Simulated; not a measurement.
# Ga on the Si site in Si₃N₄: how the atoms around it move

Ga on the Si site in Si₃N₄, a crystal with space group P6₃/m: neutral, in a supercell of 126 atoms whose total spin moment was set to 1 μB. The atoms were relaxed with PBEsol.

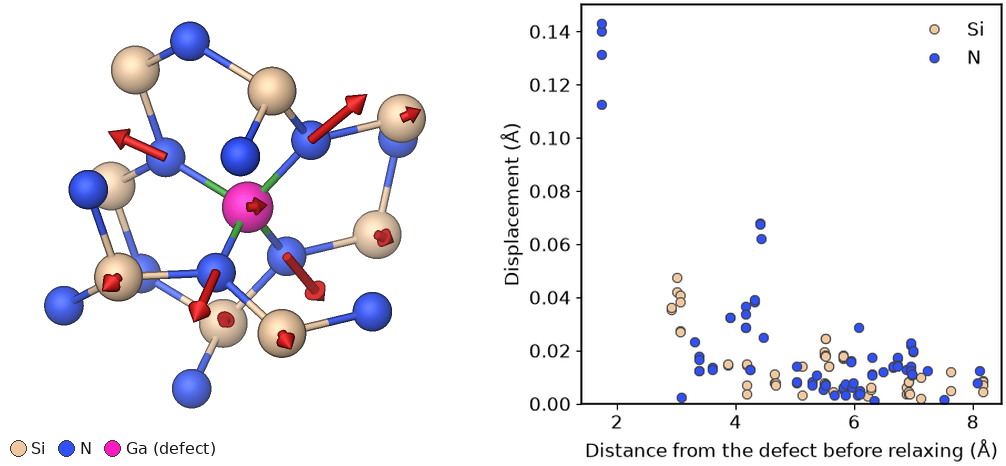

Left: the surroundings of the defect before relaxing, with arrows 10 times as long as the displacements. Right: how far each other atom moves.

The nearest neighbours of the Ga atom are four N. Their distance from it grows from 1.74 to 1.87 Å on average. The largest displacement of another atom is 0.14 Å; beyond 4.4 Å, half the shortest distance between a defect and its periodic image, no atom moves by more than 0.07 Å.

The run (relaxation of atoms, PBEsol, spin-polarised, GaSi53N72, 126 atoms, k-mesh 1×1×1, cutoff 420 eV) took 6.1 min on 4 threads of Intel Xeon Platinum 8259CL at 2.50GHz (Skylake/Cascade Lake), shared host.
